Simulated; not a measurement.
**BaAlGeH: a line through an energy map**

Aim: follow the energy of BaAlGeH (P3m1, No. 156; 4 atoms in the cell) along one coordinate, shift of Al2 along [0 0 1], with the other held at c/a of the conventional cell at fixed volume = 1.121.

Method: DFT PBE, scalar-relativistic, plane waves, PAW.

### 1 Starting point

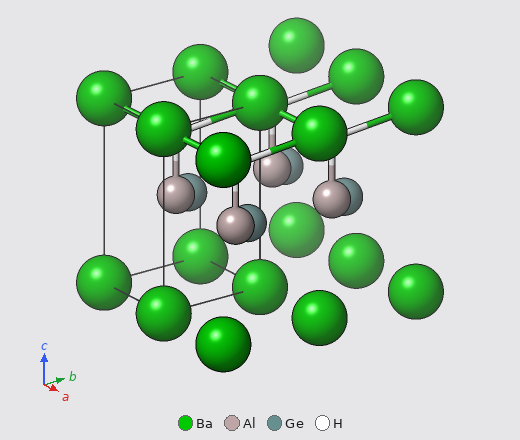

Start, viewed slightly off an axis; barium green, aluminium light grey, germanium teal, hydrogen white. 2×2×1 cells are drawn. Atoms on the faces are drawn again on the opposite ones.

As a file:

```cif
data_structure
_symmetry_space_group_name_H-M 'P3m1'
_symmetry_Int_Tables_number 156
_cell_length_a 4.3714
_cell_length_b 4.3714
_cell_length_c 5.2416
_cell_angle_alpha 90.000
_cell_angle_beta 90.000
_cell_angle_gamma 120.000
_cell_volume 86.74
loop_
_atom_site_label
_atom_site_type_symbol
_atom_site_symmetry_multiplicity
_atom_site_Wyckoff_symbol
_atom_site_fract_x
_atom_site_fract_y
_atom_site_fract_z
_atom_site_occupancy
Ba1 Ba 1 a 0.00000 0.00000 0.00012 1
Al1 Al 1 c 0.66667 0.33333 0.54095 1
Ge1 Ge 1 b 0.33333 0.66667 0.45103 1
H1 H 1 c 0.66667 0.33333 0.87280 1
```

This cell was relaxed beforehand with the same method: volume 21.69 Å³/atom, gap on the mesh 0.79 eV.

### 2 What is varied

Atoms count from 1 in the order of the input.

The energy is mapped over a free internal coordinate and the cell.

- shift of Al2 along [0 0 1], its symmetry partners moved as symmetry demands (measured in the relaxed cell): 5 values from −0.209 to 0.209 Å
- c/a of the conventional cell at fixed volume: 5 values from 1.043 to 1.355

Nothing else is relaxed (all other coordinates fixed). Energies count from the relaxed crystal. Points are written as (first, second).

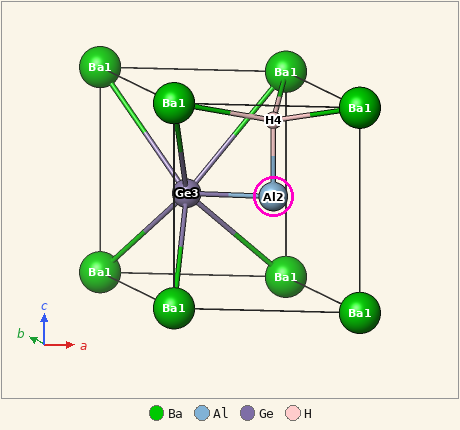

The geometry at (−0.209 Å, 1.121). Rings mark the moved atoms.

### 3 Grid point (−0.209 Å, 1.121)

Contents of input.yaml:

```yaml
crystal:
  lattice:
    - [4.4704787632, 0.0, 0.0]
    - [-2.2352393816, 3.871548176, 0.0]
    - [0.0, 0.0, 5.0118537415]
  atoms:
    - { symbol: Ba, position: [0.0, 0.0, 0.0001200456] }
    - { symbol: Al, position: [0.6666666667, 0.3333333333, 0.5010717267] }
    - { symbol: Ge, position: [0.3333333333, 0.6666666667, 0.4510347848] }
    - { symbol: H, position: [0.6666666667, 0.3333333333, 0.8727998081] }
basis:
  ecutwfc: 520.0
kpoints:
  mp_grid: { grid: [9, 9, 6] }
hamiltonian:
  xc: pbe
scf:
  occupations: { method: gaussian, width: 0.05 }
output:
  forces: true
  stress: true
  eigenvalues: true
```

On the command line:

```bash
dft run input.yaml --threads 1 --pin off --max-ram 2048MiB --backend cpu --events-out ev --progress --plain --runs-dir out
```

The log of the run, shortened:

```text
Warning: RAYON_NUM_THREADS=1 ignored (pool sized by the plan → 1); use --threads N
[...]
Pseudopotentials: kind: paw
Pseudopotential: Ba, paw, valence charge 10, recommended cutoff 420 eV (normal), Ba.paw
Pseudopotential: Al, paw, valence charge 3, recommended cutoff 420 eV (normal), Al.paw
Pseudopotential: Ge, paw, valence charge 14, recommended cutoff 420 eV (normal), Ge.paw
Pseudopotential: H, paw, valence charge 1, recommended cutoff 420 eV (normal), H.paw
Functional definition: PBE
[...]
Crystal: 4 atoms, lattice volume = 86.744 Å³
Basis set: ecut = 520 eV, 2341 PW (Γ), exchange–correlation on 72×72×80 points (8 copies of the dense FFT grid, shifted against one another)
Bands: 18, of which v1, the nominal top of the filled ones, is band 14 counted from 1 (13 counted from 0)
Symmetry: 6 space group operations
Space group: P3m1 (ITA 156), of the structure as read, at distance tolerance 4.4e-5 Å
k-points: 62 of 486 (time reversal used)
[...]
SCF iter   1: F=—  HF=-10799.909770 eV  |F-HF|=—  |Δ(HF+E_count)|=         —  Δρ=1.62e-3  dr2=3.66e-3  ethr=1.77e-3  ⟨swp⟩=7.3  Hψ=6711  notcnv=0
[...]
SCF iter   6: F=-10799.908418 eV  HF=-10799.908417 eV  |F-HF|=2.35e-8  |Δ(HF+E_count)|=   5.90e-7  Δρ=6.16e-6  dr2=4.10e-8  ethr=3.57e-10  ⟨swp⟩=3.2  Hψ=4488  notcnv=0
[...]
SCF converged after 6 iterations
Free energy (F): -10799.908418 eV
[...]
E sigma→0 (E₀):  -10799.908418 eV
Fermi energy:    7.744918 eV
[...]
--- Forces (eV/Å), atoms counted from 1 ---
  atom   1  Ba    -0.00000000    -0.00000000    -0.48599979
  atom   2  Al     0.00000000     0.00000000     0.89849499
  atom   3  Ge     0.00000000    -0.00000000    -0.01982269
  atom   4  H     -0.00000000    -0.00000000    -0.39266171
[...]
--- Stress (GPa, compression-positive) ---
       -1.852052       0.000000      -0.000000
        0.000000      -1.852052      -0.000000
       -0.000000       0.000000      -0.089595
  P = ⅓ Tr σ = -1.2646 GPa (-12.646 kbar)
--- Band table (eV; the first three rows and the last of 62) ---
  k-point 0: bands = ["-19.6489", "-15.9722", "-15.9722", "-15.9218", "-15.9218", "-15.9147", "-5.0436", "-4.7225", "-4.7225", "-1.6610", "3.7037", "6.7487", "6.7487", "6.8364", "8.1288", "10.5461", "10.5461", "11.8313"]
[...]
```

It took 12 s on 1 thread of Arm Neoverse V2, shared host; peak memory 0.41 GiB.

On the map this point reads 31 meV/atom.

### 4 Grid point (−0.104 Å, 1.121)

input.yaml, as its differences from that of step 3:

```diff
@@ -7,3 +7,3 @@
     - { symbol: Ba, position: [0.0, 0.0, 0.0001200456] }
-    - { symbol: Al, position: [0.6666666667, 0.3333333333, 0.5010717267] }
+    - { symbol: Al, position: [0.6666666667, 0.3333333333, 0.5210085441] }
     - { symbol: Ge, position: [0.3333333333, 0.6666666667, 0.4510347848] }
```

On the command line:

```bash
dft run input.yaml --threads 1 --pin off --max-ram 2048MiB --backend cpu --events-out ev --progress --plain --runs-dir out
```

The log of the run, shortened:

```text
Warning: RAYON_NUM_THREADS=1 ignored (pool sized by the plan → 1); use --threads N
[...]
Pseudopotentials: kind: paw
Pseudopotential: Ba, paw, valence charge 10, recommended cutoff 420 eV (normal), Ba.paw
Pseudopotential: Al, paw, valence charge 3, recommended cutoff 420 eV (normal), Al.paw
Pseudopotential: Ge, paw, valence charge 14, recommended cutoff 420 eV (normal), Ge.paw
Pseudopotential: H, paw, valence charge 1, recommended cutoff 420 eV (normal), H.paw
Functional definition: PBE
[...]
Crystal: 4 atoms, lattice volume = 86.744 Å³
Basis set: ecut = 520 eV, 2341 PW (Γ), exchange–correlation on 72×72×80 points (8 copies of the dense FFT grid, shifted against one another)
Bands: 18, of which v1, the nominal top of the filled ones, is band 14 counted from 1 (13 counted from 0)
Symmetry: 6 space group operations
Space group: P3m1 (ITA 156), of the structure as read, at distance tolerance 4.4e-5 Å
[...]
SCF iter   6: F=-10799.974546 eV  HF=-10799.974546 eV  |F-HF|=2.93e-8  |Δ(HF+E_count)|=   3.93e-7  Δρ=6.41e-6  dr2=5.29e-8  ethr=3.57e-10  ⟨swp⟩=3.4  Hψ=4708  notcnv=0
[...]
SCF converged after 6 iterations
Free energy (F): -10799.974546 eV
[...]
E sigma→0 (E₀):  -10799.974546 eV
Fermi energy:    7.760198 eV
[...]
--- Forces (eV/Å), atoms counted from 1 ---
  atom   1  Ba    -0.00000000    -0.00000000    -0.23240634
  atom   2  Al     0.00000000     0.00000000     0.38130732
  atom   3  Ge    -0.00000000    -0.00000000    -0.03620424
  atom   4  H     -0.00000000    -0.00000000    -0.11268332
[...]
--- Stress (GPa, compression-positive) ---
       -2.005644       0.000000      -0.000000
       -0.000000      -2.005644       0.000000
       -0.000000       0.000000       1.080306
  P = ⅓ Tr σ = -0.9770 GPa (-9.770 kbar)
--- Band table (eV; the first three rows and the last of 62) ---
  k-point 0: bands = ["-19.6866", "-15.9217", "-15.9217", "-15.8714", "-15.8714", "-15.8628", "-5.0714", "-4.7617", "-4.7617", "-1.6284", "3.4261", "6.8092", "6.8092", "6.9194", "8.1998", "10.5847", "10.5847", "11.8034"]
[...]
```

Wall time 12 s (1 thread of Arm Neoverse V2, shared host); peak memory 0.41 GiB.

That is 15 meV/atom from the zero.

### 5 Point (0.000 Å, 1.121)

input.yaml, as its differences from that of step 4:

```diff
@@ -7,3 +7,3 @@
     - { symbol: Ba, position: [0.0, 0.0, 0.0001200456] }
-    - { symbol: Al, position: [0.6666666667, 0.3333333333, 0.5210085441] }
+    - { symbol: Al, position: [0.6666666667, 0.3333333333, 0.5409453615] }
     - { symbol: Ge, position: [0.3333333333, 0.6666666667, 0.4510347848] }
```

On the command line:

```bash
dft run input.yaml --threads 1 --pin off --max-ram 2048MiB --backend cpu --events-out ev --progress --plain --runs-dir out
```

The log of the run, shortened:

```text
Warning: RAYON_NUM_THREADS=1 ignored (pool sized by the plan → 1); use --threads N
[...]
Pseudopotentials: kind: paw
Pseudopotential: Ba, paw, valence charge 10, recommended cutoff 420 eV (normal), Ba.paw
Pseudopotential: Al, paw, valence charge 3, recommended cutoff 420 eV (normal), Al.paw
Pseudopotential: Ge, paw, valence charge 14, recommended cutoff 420 eV (normal), Ge.paw
Pseudopotential: H, paw, valence charge 1, recommended cutoff 420 eV (normal), H.paw
Functional definition: PBE
[...]
Crystal: 4 atoms, lattice volume = 86.744 Å³
Basis set: ecut = 520 eV, 2341 PW (Γ), exchange–correlation on 72×72×80 points (8 copies of the dense FFT grid, shifted against one another)
Bands: 18, of which v1, the nominal top of the filled ones, is band 14 counted from 1 (13 counted from 0)
Symmetry: 6 space group operations
Space group: P3m1 (ITA 156), of the structure as read, at distance tolerance 4.4e-5 Å
[...]
SCF iter   7: F=-10799.974164 eV  HF=-10799.974164 eV  |F-HF|=6.90e-9  |Δ(HF+E_count)|=   3.39e-8  Δρ=2.87e-6  dr2=9.37e-9  ethr=3.57e-10  ⟨swp⟩=4.4  Hψ=3989  notcnv=0
[...]
SCF converged after 7 iterations
Free energy (F): -10799.974164 eV
[...]
E sigma→0 (E₀):  -10799.974164 eV
Fermi energy:    7.785173 eV
[...]
--- Forces (eV/Å), atoms counted from 1 ---
  atom   1  Ba     0.00000000     0.00000000     0.01790520
  atom   2  Al    -0.00000000     0.00000000    -0.45088163
  atom   3  Ge     0.00000000    -0.00000000    -0.01283613
  atom   4  H      0.00000000    -0.00000000     0.44580418
[...]
--- Stress (GPa, compression-positive) ---
       -2.079948      -0.000000      -0.000000
        0.000000      -2.079948      -0.000000
       -0.000000       0.000000       2.885930
  P = ⅓ Tr σ = -0.4247 GPa (-4.247 kbar)
--- Band table (eV; the first three rows and the last of 62) ---
  k-point 0: bands = ["-19.7296", "-15.8732", "-15.8732", "-15.8243", "-15.8243", "-15.8143", "-5.1065", "-4.8082", "-4.8082", "-1.5912", "3.1223", "6.8716", "6.8716", "6.9855", "8.2920", "10.5948", "10.5948", "11.7913"]
[...]
```

It took 13 s on 1 thread of Arm Neoverse V2, shared host; peak memory 0.41 GiB.

Energy on the map's scale: 15 meV/atom.

### 6 Grid point (0.104 Å, 1.121)

input.yaml, as its differences from that of step 5:

```diff
@@ -7,3 +7,3 @@
     - { symbol: Ba, position: [0.0, 0.0, 0.0001200456] }
-    - { symbol: Al, position: [0.6666666667, 0.3333333333, 0.5409453615] }
+    - { symbol: Al, position: [0.6666666667, 0.3333333333, 0.5608821789] }
     - { symbol: Ge, position: [0.3333333333, 0.6666666667, 0.4510347848] }
```

On the command line:

```bash
dft run input.yaml --threads 1 --pin off --max-ram 2048MiB --backend cpu --events-out ev --progress --plain --runs-dir out
```

The log of the run, shortened:

```text
Warning: RAYON_NUM_THREADS=1 ignored (pool sized by the plan → 1); use --threads N
[...]
Pseudopotentials: kind: paw
Pseudopotential: Ba, paw, valence charge 10, recommended cutoff 420 eV (normal), Ba.paw
Pseudopotential: Al, paw, valence charge 3, recommended cutoff 420 eV (normal), Al.paw
Pseudopotential: Ge, paw, valence charge 14, recommended cutoff 420 eV (normal), Ge.paw
Pseudopotential: H, paw, valence charge 1, recommended cutoff 420 eV (normal), H.paw
Functional definition: PBE
[...]
Crystal: 4 atoms, lattice volume = 86.744 Å³
Basis set: ecut = 520 eV, 2341 PW (Γ), exchange–correlation on 72×72×80 points (8 copies of the dense FFT grid, shifted against one another)
Bands: 18, of which v1, the nominal top of the filled ones, is band 14 counted from 1 (13 counted from 0)
Symmetry: 6 space group operations
Space group: P3m1 (ITA 156), of the structure as read, at distance tolerance 4.4e-5 Å
[...]
SCF iter   7: F=-10799.869759 eV  HF=-10799.869759 eV  |F-HF|=1.89e-8  |Δ(HF+E_count)|=   7.35e-9  Δρ=4.08e-6  dr2=2.31e-8  ethr=3.57e-10  ⟨swp⟩=5.0  Hψ=4994  notcnv=0
[...]
SCF converged after 7 iterations
Free energy (F): -10799.869759 eV
[...]
E sigma→0 (E₀):  -10799.869759 eV
Fermi energy:    7.812831 eV
[...]
--- Forces (eV/Å), atoms counted from 1 ---
  atom   1  Ba     0.00000000     0.00000000     0.26159932
  atom   2  Al    -0.00000000     0.00000000    -1.72569451
  atom   3  Ge     0.00000000    -0.00000000     0.06057175
  atom   4  H      0.00000000    -0.00000000     1.40347526
[...]
--- Stress (GPa, compression-positive) ---
       -2.063754       0.000000      -0.000000
        0.000000      -2.063754       0.000000
       -0.000000       0.000000       5.511386
  P = ⅓ Tr σ = 0.4613 GPa (4.613 kbar)
--- Band table (eV; the first three rows and the last of 62) ---
  k-point 0: bands = ["-19.7765", "-15.8308", "-15.8308", "-15.7844", "-15.7844", "-15.7732", "-5.1479", "-4.8606", "-4.8606", "-1.5528", "2.8003", "6.9323", "6.9323", "7.0297", "8.4042", "10.5755", "10.5755", "11.7537"]
[...]
```

Run time: 14 s. Hardware: 1 thread of Arm Neoverse V2, shared host; peak memory 0.41 GiB.

On the map this point reads 41 meV/atom.

### 7 The run at (0.209 Å, 1.121)

input.yaml, as its differences from that of step 6:

```diff
@@ -7,3 +7,3 @@
     - { symbol: Ba, position: [0.0, 0.0, 0.0001200456] }
-    - { symbol: Al, position: [0.6666666667, 0.3333333333, 0.5608821789] }
+    - { symbol: Al, position: [0.6666666667, 0.3333333333, 0.5808189963] }
     - { symbol: Ge, position: [0.3333333333, 0.6666666667, 0.4510347848] }
```

On the command line:

```bash
dft run input.yaml --threads 1 --pin off --max-ram 2048MiB --backend cpu --events-out ev --progress --plain --runs-dir out
```

The log of the run, shortened:

```text
Warning: RAYON_NUM_THREADS=1 ignored (pool sized by the plan → 1); use --threads N
[...]
Pseudopotentials: kind: paw
Pseudopotential: Ba, paw, valence charge 10, recommended cutoff 420 eV (normal), Ba.paw
Pseudopotential: Al, paw, valence charge 3, recommended cutoff 420 eV (normal), Al.paw
Pseudopotential: Ge, paw, valence charge 14, recommended cutoff 420 eV (normal), Ge.paw
Pseudopotential: H, paw, valence charge 1, recommended cutoff 420 eV (normal), H.paw
Functional definition: PBE
[...]
Crystal: 4 atoms, lattice volume = 86.744 Å³
Basis set: ecut = 520 eV, 2341 PW (Γ), exchange–correlation on 72×72×80 points (8 copies of the dense FFT grid, shifted against one another)
Bands: 18, of which v1, the nominal top of the filled ones, is band 14 counted from 1 (13 counted from 0)
Symmetry: 6 space group operations
Space group: P3m1 (ITA 156), of the structure as read, at distance tolerance 4.4e-5 Å
[...]
SCF iter   7: F=-10799.608673 eV  HF=-10799.608673 eV  |F-HF|=8.73e-9  |Δ(HF+E_count)|=   1.22e-8  Δρ=3.08e-6  dr2=1.46e-8  ethr=3.57e-10  ⟨swp⟩=5.1  Hψ=5175  notcnv=0
[...]
SCF converged after 7 iterations
Free energy (F): -10799.608673 eV
[...]
E sigma→0 (E₀):  -10799.608673 eV
Fermi energy:    7.917862 eV
[...]
--- Forces (eV/Å), atoms counted from 1 ---
  atom   1  Ba     0.00000000     0.00000000     0.49584735
  atom   2  Al    -0.00000000     0.00000000    -3.62251081
  atom   3  Ge     0.00000000    -0.00000000     0.18959376
  atom   4  H      0.00000000    -0.00000000     2.93701835
[...]
--- Stress (GPa, compression-positive) ---
       -1.950411       0.000000      -0.000000
        0.000000      -1.950411       0.000000
       -0.000000       0.000000       9.206820
  P = ⅓ Tr σ = 1.7687 GPa (17.687 kbar)
--- Band table (eV; the first three rows and the last of 62) ---
  k-point 0: bands = ["-19.8259", "-15.7982", "-15.7982", "-15.7551", "-15.7551", "-15.7431", "-5.1937", "-4.9176", "-4.9176", "-1.5173", "2.4691", "6.9869", "6.9869", "7.0503", "8.5322", "10.5319", "10.5319", "11.7022"]
[...]
```

Wall time 14 s (1 thread of Arm Neoverse V2, shared host); peak memory 0.41 GiB.

On the map this point reads 106 meV/atom.

### 8 Results

| shift of Al2 along [0 0 1], its symmetry partners moved as symmetry demands (measured in the relaxed cell) (Å) | step | energy (meV/atom) | slope (meV/atom per Å) | pressure (GPa) | band gap on the k-mesh (eV) | largest force on an atom (eV/Å) |
| --- | --- | --- | --- | --- | --- | --- |
| −0.209 | 3 | 31 | −215 | −1.26 | 0.53 | 0.90 |
| −0.104 | 4 | 15 | −91 | −0.98 | 0.61 | 0.38 |
| 0.000 | 5 | 15 | 108 | −0.42 | 0.72 | 0.45 |
| 0.104 | 6 | 41 | 413 | 0.46 | 0.86 | 1.73 |
| 0.209 | 7 | 106 | 866 | 1.77 | 0.86 | 3.62 |

Energies count from the relaxed crystal. Slopes come from the forces and the stress, not from differences of energies.

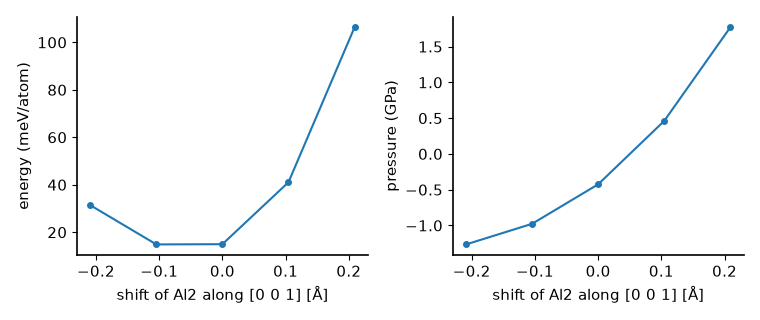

Energy and pressure along the line.

**Reading.** Along the line the energy is lowest at −0.104 Å, 15 meV/atom from the zero. Energies and slopes round the minimum, fitted together, put the minimum at −0.0507 Å, with a curvature of about 1900 meV/atom per Å². The highest point, at 0.209 Å, lies 91 meV/atom above the lowest. This is one cut through a surface in two coordinates; the map's lowest point lies off it. These runs have no spin-orbit coupling; with Ba it would split and shift bands.
